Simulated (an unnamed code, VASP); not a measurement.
# Li2CdCl4 (Li2CdCl4 (Imma)): VASP beside the unnamed code

Wanted: the spread between two codes on one cell, functional and k mesh. The structure shown is the end of the VASP relaxation below.

Program: the unnamed code. Level of theory: plane waves, with VASP 6.6.1 beside it; single point at PBEsol. Results are calculated unless marked as measured.

## 1. The structure

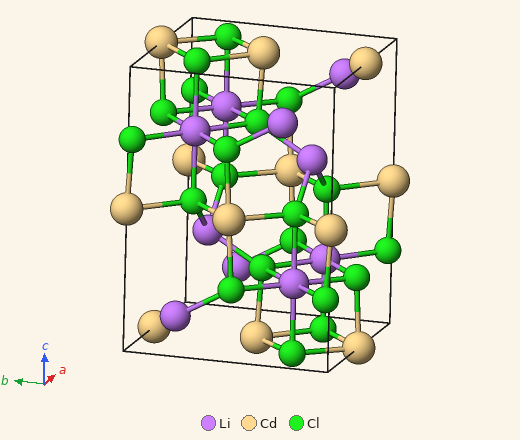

The starting structure, seen from a free direction (lithium purple, cadmium orange, chlorine green). This picture shows the conventional cell, with its axes. Bonds to atoms that aren't drawn are left out. Some periodic images of atoms are drawn too.

## 2. VASP: relaxation, PBEsol

This run makes the geometry at which the two programs are then compared.

Lines of VASP's logs that name or quote its potential files are left out.

Contents of INCAR:

```
SYSTEM = Li2CdCl4
PREC = Accurate
ENCUT = 360
EDIFF = 1E-06
NELM = 120
ISMEAR = 0
SIGMA = 0.05
LREAL = Auto
ALGO = Normal
GGA = PS
NBANDS = 56
LORBIT = 11
LWAVE = .FALSE.
LCHARG = .FALSE.
KPAR = 4
IBRION = 2
NSW = 40
ISIF = 3
EDIFFG = -0.02
POTIM = 0.4
```

Contents of POSCAR:

```
Li2CdCl4
1.0
   -3.7282794000      3.8319047000      5.2529342000
    3.7282794000     -3.8319047000      5.2529342000
    3.7282794000      3.8319047000     -5.2529342000
Li Cd Cl
4 2 8
Direct
    0.8877513100      0.1377513100      0.7500000000
    0.5000000000      0.0000000000      0.0000000000
    0.5000000000      0.5000000000      0.5000000000
    0.1122486900      0.8622486900      0.2500000000
    0.5000000000      0.5000000000      0.0000000000
    0.0000000000      0.5000000000      0.5000000000
    0.2703486400      0.2535038100      0.0168448300
    0.7450504700      0.2478477700      0.0027973000
    0.7366589800      0.2535038100      0.4831551700
    0.7450504700      0.7422531700      0.4972027000
    0.2549495300      0.2577468300      0.5027973000
    0.2633410200      0.7464961900      0.5168448300
    0.2549495300      0.7521522300      0.9972027000
    0.7296513600      0.7464961900      0.9831551700
```

Contents of KPOINTS:

```
Automatic mesh
0
Gamma
4 4 4
0 0 0
```

Potentials, in the order of the species: Li, Cd and Cl (PBE family, release 64).

Run with:

```console
$ mpirun -np 4 vasp_std
```

Numbers of over 12 decimals in the logs are rounded to 6 here.

What it wrote:

```text
[banner, memory and clock lines left out]
running    4 mpi-ranks, on    1 nodes
 distrk:  each k-point on    1 cores,    4 groups
 distr:  one band on    1 cores,    1 groups

 POSCAR found type information on POSCAR LiCdCl
 POSCAR found :  3 types and      14 ions
|                                                                             |
|               ----> ADVICE to this user running VASP <----                  |
|                                                                             |
|     You enforced a specific xc type in the INCAR file but a different       |
|     [... a line on the potential file left out ...]
|     I HOPE YOU KNOW WHAT YOU ARE DOING!                                     |
|                                                                             |

 LDA part: xc-table for (Slater+PW92), standard interpolation
 POSCAR, INCAR and KPOINTS ok, starting setup
 FFT: planning ... GRIDC
 FFT: planning ... GRID_SOFT
 FFT: planning ... GRID
 WAVECAR not read
 entering main loop
       N       E                     dE             d eps       ncg     rms          rms(c)
DAV:   1     0.483159591909E+03    0.48316E+03   -0.30745E+04  2016   0.981E+02
DAV:   2    -0.815494948057E+01   -0.49131E+03   -0.47633E+03  2520   0.250E+02
DAV:   3    -0.488982543478E+02   -0.40743E+02   -0.40589E+02  2392   0.754E+01
DAV:   4    -0.494944845005E+02   -0.59623E+00   -0.59553E+00  2432   0.102E+01
DAV:   5    -0.495064170736E+02   -0.11933E-01   -0.11930E-01  2448   0.142E+00    0.111E+01
DAV:   6    -0.474455378865E+02    0.20609E+01   -0.35391E+00  2816   0.178E+01    0.987E+00
DAV:   7    -0.472497449393E+02    0.19579E+00   -0.17135E+00  2440   0.598E+00    0.574E+00
DAV:   8    -0.472591134856E+02   -0.93685E-02   -0.47538E-01  2424   0.440E+00    0.146E+00
DAV:   9    -0.472430576270E+02    0.16056E-01   -0.73439E-02  2496   0.213E+00    0.420E-01
DAV:  10    -0.472447967584E+02   -0.17391E-02   -0.11889E-02  2416   0.432E-01    0.138E-01
DAV:  11    -0.472452008191E+02   -0.40406E-03   -0.64962E-04  2384   0.123E-01    0.860E-02
DAV:  12    -0.472453536481E+02   -0.15283E-03   -0.23427E-04  2488   0.744E-02    0.400E-02
DAV:  13    -0.472454075946E+02   -0.53946E-04   -0.14190E-04  2520   0.442E-02    0.149E-02
DAV:  14    -0.472454140379E+02   -0.64433E-05   -0.18742E-05  2248   0.181E-02    0.943E-03
DAV:  15    -0.472454155618E+02   -0.15239E-05   -0.44758E-06  2160   0.777E-03    0.504E-03
DAV:  16    -0.472454159508E+02   -0.38900E-06   -0.75553E-07  1600   0.494E-03
   1 F= -.47245416E+02 E0= -.47245416E+02  d E =-.472454E+02
[... from here on, the cycles between the ionic steps are left out ...]
   2 F= -.47262069E+02 E0= -.47262069E+02  d E =-.166528E-01
   3 F= -.47263697E+02 E0= -.47263697E+02  d E =-.182807E-01
   4 F= -.47263693E+02 E0= -.47263693E+02  d E =-.182771E-01
   5 F= -.47264048E+02 E0= -.47264048E+02  d E =-.355338E-03
   6 F= -.47264873E+02 E0= -.47264873E+02  d E =-.117989E-02
   7 F= -.47265377E+02 E0= -.47265377E+02  d E =-.168433E-02
   8 F= -.47265818E+02 E0= -.47265818E+02  d E =-.440371E-03
   9 F= -.47266449E+02 E0= -.47266449E+02  d E =-.107182E-02
 curvature:  -7.53 expect dE=-0.148E-02 dE for cont linesearch -0.726E-05
 trial: gam= 0.36101 g(F)=  0.103E-03 g(S)=  0.942E-04 ort = 0.240E-04 (trialstep = 0.283E+01)
 search vector abs. value=  0.292E-03
 bond charge predicted
       N       E                     dE             d eps       ncg     rms          rms(c)
DAV:   1    -0.472693406729E+02   -0.28924E-02   -0.15499E-01  2040   0.173E+00    0.397E-01
DAV:   2    -0.472671307979E+02    0.22099E-02   -0.11630E-02  2408   0.540E-01    0.143E-01
DAV:   3    -0.472667819910E+02    0.34881E-03   -0.90225E-04  2392   0.139E-01    0.106E-01
DAV:   4    -0.472667283747E+02    0.53616E-04   -0.11520E-04  2416   0.437E-02    0.373E-02
DAV:   5    -0.472667174601E+02    0.10915E-04   -0.82182E-06  2376   0.160E-02    0.787E-03
DAV:   6    -0.472667167566E+02    0.70351E-06   -0.10815E-06  1384   0.561E-03
  10 F= -.47266717E+02 E0= -.47266717E+02  d E =-.267532E-03
 trial-energy change:   -0.000268  1 .order   -0.000276   -0.000582    0.000031
 step:   2.6766(harm=  2.6885)  dis= 0.00279  next Energy=   -47.266718 (dE=-0.268E-03)
 reached required accuracy - stopping structural energy minimisation
```

Hardware: 4 MPI ranks of Intel Xeon Platinum 8375C at 2.90GHz (Ice Lake), shared host.

OUTCAR, selected parts (step 2):

```text
ion  position               nearest neighbor table
   1  0.888  0.138  0.750-   9 2.38   7 2.38   8 2.41  10 2.41
   2  0.500  0.000  0.000-   8 2.57  13 2.57   7 2.58  14 2.58   9 2.58  12 2.58
   3  0.500  0.500  0.500-  10 2.57  11 2.57   9 2.58  12 2.58   7 2.58  14 2.58
   4  0.112  0.862  0.250-  12 2.38  14 2.38  13 2.41  11 2.41
   5  0.500  0.500  0.000-   7 2.59  14 2.59  13 2.66   8 2.66  10 2.66  11 2.66
   6  0.000  0.500  0.500-   9 2.59  12 2.59  11 2.66  10 2.66   8 2.66  13 2.66
   7  0.270  0.254  0.017-   1 2.38   2 2.58   3 2.58   5 2.59
   8  0.745  0.248  0.003-   1 2.41   2 2.57   5 2.66   6 2.66
   9  0.737  0.254  0.483-   1 2.38   2 2.58   3 2.58   6 2.59
  10  0.745  0.742  0.497-   1 2.41   3 2.57   6 2.66   5 2.66
  11  0.255  0.258  0.503-   4 2.41   3 2.57   6 2.66   5 2.66
  12  0.263  0.746  0.517-   4 2.38   3 2.58   2 2.58   6 2.59
  13  0.255  0.752  0.997-   4 2.41   2 2.57   5 2.66   6 2.66
  14  0.730  0.746  0.983-   4 2.38   2 2.58   3 2.58   5 2.59

  LATTYP: Found a body centered orthorhombic cell.
 ALAT       =     7.4565588000
 B/A-ratio  =     1.0277944030
 C/A-ratio  =     1.4089432782

 Subroutine GETGRP returns: Found  8 space group operations
 (whereof  4 operations were pure point group operations)

The static configuration has the point symmetry C_2h.
 The point group associated with its full space group is D_2h.

 Found     18 irreducible k-points:

   k-points           NKPTS =     18   k-points in BZ     NKDIM =     18   number of bands    NBANDS=     56

   dimension x,y,z NGX =    48 NGY =   48 NGZ =   48
   dimension x,y,z NGXF=    96 NGYF=   96 NGZF=   96

   ENCUT  =  360.0 eV  26.46 Ry    5.14 a.u.  11.60 11.60 11.60*2*pi/ulx,y,z

   NELECT =      84.0000    total number of electrons

 k-points in reciprocal lattice and weights: Automatic mesh
   0.00000000  0.00000000  0.00000000       0.016
   0.25000000  0.00000000 -0.00000000       0.062
   0.50000000  0.00000000 -0.00000000       0.031
   0.00000000  0.25000000  0.00000000       0.062
   0.25000000  0.25000000  0.00000000       0.125
   0.50000000  0.25000000 -0.00000000       0.125
  -0.25000000  0.25000000  0.00000000       0.062
   0.00000000  0.50000000  0.00000000       0.031
   0.25000000  0.50000000 -0.00000000       0.125
[...]
-0.25000000 -0.25000000  0.25000000       0.031
   0.50000000  0.50000000  0.50000000       0.016

 average (electrostatic) potential at core
       1 -27.6497       2 -27.5562       3 -27.5562       4 -27.6497       5 -39.3651
       6 -39.3651       7 -93.5854       8 -93.9125       9 -93.5854      10 -93.9125
      11 -93.9125      12 -93.5854      13 -93.9125      14 -93.5854

 E-fermi :   0.1418

 k-point     1 :       0.0000    0.0000    0.0000
  band No.  band energies     occupation
    ...
     38      -0.4026      2.00000
     39      -0.3659      2.00000
     40      -0.3091      2.00000
     41      -0.2090      2.00000
     42      -0.0933      2.00000
     43       3.5384      0.00000
     44       4.0792      0.00000
     45       6.2566      0.00000
     46       6.2991      0.00000
     47       6.3328      0.00000
    ...

 k-point     2 :       0.2500    0.0000   -0.0000
  band No.  band energies     occupation
    ...
     38      -0.4941      2.00000
     39      -0.3634      2.00000
     40      -0.3507      2.00000
     41      -0.3168      2.00000
     42      -0.1978      2.00000
     43       4.0468      0.00000
     44       4.4260      0.00000
     45       6.4041      0.00000
     46       6.6573      0.00000
     47       6.7379      0.00000
    ...

 k-point     3 :       0.5000    0.0000   -0.0000
  band No.  band energies     occupation
    ...
     38      -0.6221      2.00000
     39      -0.4306      2.00000
     40      -0.3697      2.00000
     41      -0.3164      2.00000
     42      -0.2470      2.00000
     43       4.6617      0.00000
     44       4.7899      0.00000
     45       6.5201      0.00000
     46       6.5557      0.00000
     47       7.1616      0.00000
    ...

  Total       -0.0872225     -0.0966471     -0.0543026      0.0000000      0.0000000      0.0000000
  in kB       -0.4747556     -0.5260544     -0.2955712      0.0000000      0.0000000      0.0000000
  external PRESSURE =      -0.4321271 kB  Pullay stress =       0.0000000 kB

  energy-cutoff  :      360.00
  volume of cell :      294.35
      direct lattice vectors                 reciprocal lattice vectors
    -3.688080145  3.812192279  5.234000210     0.000000000  0.131158127  0.095529228
     3.688080145 -3.812192279  5.234000210     0.135571891  0.000000000  0.095529228
     3.688080145  3.812192279 -5.234000210     0.135571891  0.131158127  0.000000000

 POSITION                                       TOTAL-FORCE (eV/Angst)
 -----------------------------------------------------------------------------------
      0.00000      5.71829      1.48649         0.000000      0.000000      0.000141
     -1.84404      1.90610      2.61700         0.000000      0.000000      0.000000
      1.84404      1.90610      2.61700         0.000000      0.000000      0.000000
      3.68808     -1.90610      3.74751         0.000000      0.000000     -0.000141
      0.00000      0.00000      5.23400         0.000000      0.000000      0.000000
      3.68808      0.00000      0.00000         0.000000      0.000000      0.000000
     -0.00000      0.14385      2.66294         0.000000     -0.005327      0.011369
     -1.82656      1.90610      5.18695         0.011734     -0.000000      0.012195
      0.00000      3.66834      2.66294         0.000000      0.005327      0.011369
      1.82656      1.90610      5.18695        -0.011734      0.000000      0.012195
      1.86152      1.90610      0.04705         0.011734      0.000000     -0.012195
      3.68808      0.14385      2.57106        -0.000000     -0.005327     -0.011369
      5.51464      1.90610      0.04705        -0.011734      0.000000     -0.012195
      3.68808      3.66834      2.57106        -0.000000      0.005327     -0.011369
 -----------------------------------------------------------------------------------
    total drift:                               -0.000000     -0.000000      0.000000

  FREE ENERGIE OF THE ION-ELECTRON SYSTEM (eV)
  ---------------------------------------------------
  free  energy   TOTEN  =       -47.2667167566 eV

  energy  without entropy=      -47.2667167566  energy(sigma->0) =      -47.26671676

 reached required accuracy - stopping structural energy minimisation

 total charge
# of ion       s       p       d       tot
------------------------------------------
    1        0.075   0.137   0.000   0.212
    2        0.062   0.115   0.000   0.178
    3        0.062   0.115   0.000   0.178
    4        0.075   0.137   0.000   0.212
    5        0.337   0.256   9.609  10.202
    6        0.337   0.256   9.609  10.202
    7        1.583   3.534   0.000   5.117
    8        1.586   3.519   0.000   5.104
    9        1.583   3.534   0.000   5.117
   10        1.586   3.519   0.000   5.104
   11        1.586   3.519   0.000   5.104
   12        1.583   3.534   0.000   5.117
   13        1.586   3.519   0.000   5.104
   14        1.583   3.534   0.000   5.117
--------------------------------------------------
tot         13.623  29.229  19.218  62.070

[... 3 further parts left out ...]
```

CONTCAR:

```
Li2CdCl4
   1.00000000000000
    -3.6880801454079979    3.8121922787280509    5.2340002103100378
     3.6880801454079979   -3.8121922787280509    5.2340002103100378
     3.6880801454079979    3.8121922787280509   -5.2340002103100378
  Li              Cd              Cl
     4     2     8
Direct
     0.8920035918574094    0.1420035918574094    0.7500000000000000
     0.5000000000000000    0.0000000000000000    0.0000000000000000
     0.5000000000000000    0.5000000000000000    0.5000000000000000
     0.1079964081425905    0.8579964081425906    0.2500000000000000
     0.5000000000000000    0.5000000000000000    0.0000000000000000
     0.0000000000000000    0.5000000000000000    0.5000000000000000
     0.2732559314181583    0.2543886314773918    0.0188672999407594
     0.7455054488170886    0.2478752299587050    0.0023697811416165
     0.7355213315366325    0.2543886314773918    0.4811327000592407
     0.7455054488170886    0.7431356676754649    0.4976302188583835
     0.2544945511829115    0.2568643323245350    0.5023697811416165
     0.2644786684633675    0.7456113685226080    0.5188672999407594
     0.2544945511829115    0.7521247700412951    0.9976302188583835
     0.7267440685818417    0.7456113685226080    0.9811327000592406
```

(Part 1 of 2 ends here.)

[Lines on the potential files, build, host, timing and source positions are cut from VASP's logs without a mark.]

[Logs are printed without paths, hosts, clocks, repeated set-up lines and the standing remarks that a program may print on its own settings, such as how far it seeks lower states.]

[Hosts, paths, dates, database ids (printed as entryN), source tags and the programs' standing remarks are cut or masked in the printed files.]
